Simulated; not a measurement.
## A series of single points on Ru

System: Ru (2 atoms in the cell).
Method: Kohn-Sham DFT of a periodic cell, PBEsol, all-electron LAPW, scalar-relativistic, no spin polarisation.

The 7 runs differ only in the geometry, by an even scaling of the cell at fixed fractional positions. The structure derives from an entry of the Crystallography Open Database.

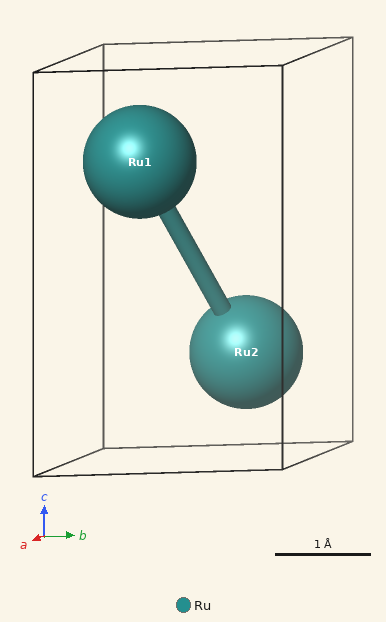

Figure 1. The structure of run 4 (ball-and-stick view of the cell of the calculation, seen slightly off an axis; atoms are numbered from 1 in the order of the input). An atom can appear more than once, as a periodic image.

**Input of run 4**
```yaml
crystal:
  lattice:
    - [2.7058, 0.0, 0.0]
    - [-1.3529, 2.3432915376, 0.0]
    - [0.0, 0.0, 4.2819]
  atoms:
    - { symbol: Ru, position: [0.6666666667, 0.3333333333, 0.75] }
    - { symbol: Ru, position: [0.3333333333, 0.6666666667, 0.25] }
kpoints:
  mp_grid: { grid: [11, 11, 6] }
scf:
  occupations: { method: fermi_dirac, width: 0.05 }
hamiltonian:
  xc: pbesol
  pseudopotentials: { kind: all_electron, lapw: { basis_error: 0.0005 } }
output:
  forces: true
  stress: true
  eigenvalues: true
```

Command:
```bash
dft run input.yaml --threads 1 --pin off --max-ram 3072MiB --backend cpu --events-out ev --progress --plain --runs-dir out
```

Lattice vectors (Å) and fractional positions of run 4:
```
   2.705800    0.000000    0.000000
  -1.352900    2.343292    0.000000
   0.000000    0.000000    4.281900
Ru  0.666667  0.333333  0.750000
Ru  0.333333  0.666667  0.250000
```

Run 2 differs from it as follows:
```diff
-    - [2.7058, 0.0, 0.0]
-    - [-1.3529, 2.3432915376, 0.0]
-    - [0.0, 0.0, 4.2819]
+    - [2.6692306523, 0.0, 0.0]
+    - [-1.3346153261, 2.3116215535, 0.0]
+    - [0.0, 0.0, 4.2240293924]
```

**Results, with one run withheld**

| run | volume per atom (Å³) | free energy per atom, from the lowest run given (meV) | pressure (GPa) |
| --- | --- | --- | --- |
| 1 | 12.760 | 27.85 | 16.57 |
| 2 | 13.032 | ? | ? |
| 3 | 13.303 | 0.00 | 0.50 |
| 4 | 13.575 | 4.97 | −6.23 |
| 5 | 13.846 | 20.69 | −12.20 |
| 6 | 14.118 | 45.96 | −17.50 |
| 7 | 14.389 | 79.68 | −22.20 |

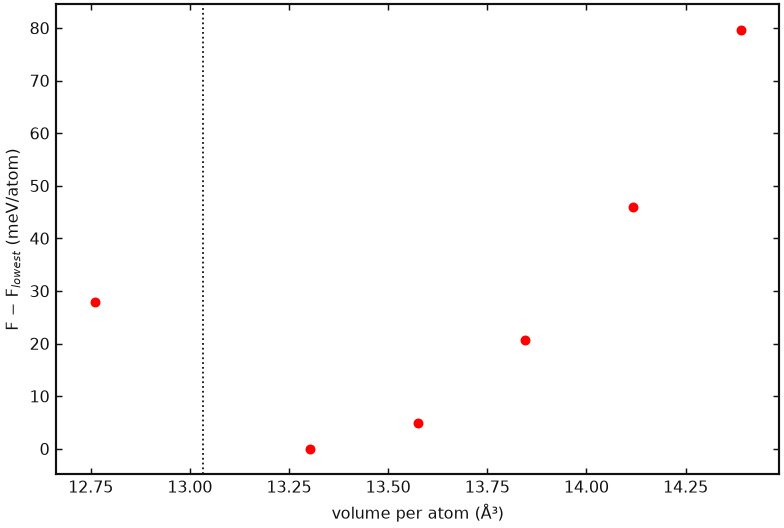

Figure 2. Free energy per atom of the runs given; the dotted line marks run 2.

What should run 2 give?

A cubic polynomial in V^(−2/3) (the Birch–Murnaghan form), fitted to the 6 runs given, misses them by at most 0.02 meV per atom. With x = V^(−2/3) − 0.17511 Å⁻², it reads F = 8.1495 − 5752.8 x + 1.0052e+06 x² + 2.2335e+06 x³ (meV per atom). At run 2 it gives 7.10 meV per atom, and the run itself gives 7.12. The slope of the fit gives a pressure −dF/dV of 8.04 GPa there, and the run prints 8.06 GPa. The fit has its minimum at 13.322 Å³ per atom, where V d²F/dV² gives 347 GPa. Cell shape and fractional positions are held, so this is the stiffness under even scaling; the relaxed bulk modulus wasn't computed.

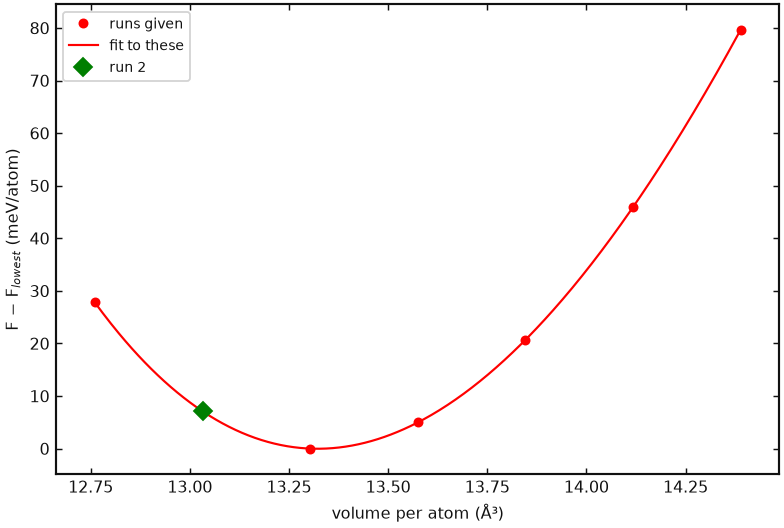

Figure 3. The fit and the withheld run.

**Output, shortened to warnings, some set-up lines, iterations and results (run 2)**
```
Basis set: ecut = 310.0590472732536 eV, 313 PW (Γ), exchange–correlation at level 2
Symmetry: 24 space group operations
k-points: 64 of 726
Initial density: superposition of atomic densities (chi_scale 0.1, normalization cell)
[...]
SCF iter   1: F=—  HF=-246467.318255 eV  |F-HF|=—  |Δ(HF+E_count)|=         —  Δρ=5.22e-2  dr2=3.40e-1  ethr=5.30e-4  ⟨swp⟩=2.5  Hψ=15356  notcnv=0
SCF iter   2: F=—  HF=-246466.064973 eV  |F-HF|=—  |Δ(HF+E_count)|=    1.25e0  Δρ=1.30e-2  dr2=2.91e-2  ethr=4.54e-5  ⟨swp⟩=2.0  Hψ=12877  notcnv=0
SCF iter   3: F=—  HF=-246466.026029 eV  |F-HF|=—  |Δ(HF+E_count)|=   3.89e-2  Δρ=1.15e-2  dr2=2.39e-2  ethr=4.54e-5  ⟨swp⟩=2.0  Hψ=7258  notcnv=0
SCF iter   4: F=—  HF=-246466.020617 eV  |F-HF|=—  |Δ(HF+E_count)|=   5.41e-3  Δρ=5.33e-3  dr2=6.21e-3  ethr=3.73e-5  ⟨swp⟩=2.0  Hψ=6580  notcnv=0
SCF iter   5: F=—  HF=-246466.020195 eV  |F-HF|=—  |Δ(HF+E_count)|=   4.23e-4  Δρ=1.49e-3  dr2=5.68e-4  ethr=9.71e-6  ⟨swp⟩=2.0  Hψ=7233  notcnv=0
SCF iter   6: F=—  HF=-246466.020206 eV  |F-HF|=—  |Δ(HF+E_count)|=   1.08e-5  Δρ=2.59e-4  dr2=1.61e-5  ethr=8.87e-7  ⟨swp⟩=2.0  Hψ=7255  notcnv=0
SCF iter   7: F=—  HF=-246466.020200 eV  |F-HF|=—  |Δ(HF+E_count)|=   5.32e-6  Δρ=4.32e-5  dr2=4.19e-7  ethr=2.51e-8  ⟨swp⟩=2.0  Hψ=7255  notcnv=0
SCF iter   8: F=-246466.020200 eV  HF=-246466.020200 eV  |F-HF|=4.74e-8  |Δ(HF+E_count)|=   3.60e-7  Δρ=1.13e-5  dr2=3.47e-8  ethr=6.55e-10  ⟨swp⟩=2.0  Hψ=7256  notcnv=0
SCF 1 converged in 8 iterations: F = -246466.020200 eV  dr2 = 3.47e-8
SCF converged after 8 iterations
Free energy (F): -246466.020200 eV
Harris-Foulkes:  -246466.020200 eV  (|F-HF|=4.74e-8)
Internal energy: -246466.004280 eV  (E = F + TS)
E sigma→0 (E₀):  -246466.012240 eV
Entropy (-TS):   -0.015919 eV (-7.960 meV/atom)
Fermi energy:    26.847557 eV
--- Per-component energies (eV) ---
  E_band       = -9856.978713
  E_kinetic    = 256277.900885
  E_xc         = -7158.054144
  E_electrostatic = -495585.851022  (all electrons and nuclei)
  E_smearing   = -0.015919  (= −TS)
  E_closure    = 0.000000  (closes the sum)
  E_atoms      = -246445.692274  (free atoms, spherical and without spin; not in F)
  Σ components = -246466.020200   (vs F -246466.020200, Δ=0.00e0)
  Basis errors (estimates in eV, not in F): energy 1.1e-4 per atom: plane waves 9.7e-5 (5.0e-5 summed), levels above the bands 1.8e-110, relativity 1.9e-8, radial functions 1.1e-5, core shells 7.4e-8; eigenvalues (radial functions only) 4.0e-7; not estimated: angular momenta, meshes, grids; target …
--- Forces (eV/Å), atoms counted from 1 ---
  atom   1  Ru    -0.00000000    -0.00000000     0.00000000
  atom   2  Ru     0.00000000     0.00000000     0.00000000
  max |Σ_I F_I| component: 4.63e-18 eV/Å
--- Stress (GPa, compression-positive) ---
        7.942418       0.000000       0.000000
        0.000000       7.942418      -0.000000
        0.000000      -0.000000       8.301141
  P = ⅓ Tr σ = 8.0620 GPa (80.620 kbar)
```

Cost: 7 timed runs behind this (PBEsol single point; inputs of 2 atoms) needed 50 to 62 s of wall time each (median 55 s), on one thread of Intel Xeon at 2.5 GHz (Skylake/Cascade Lake). The hosts were shared, and the program was a development build.
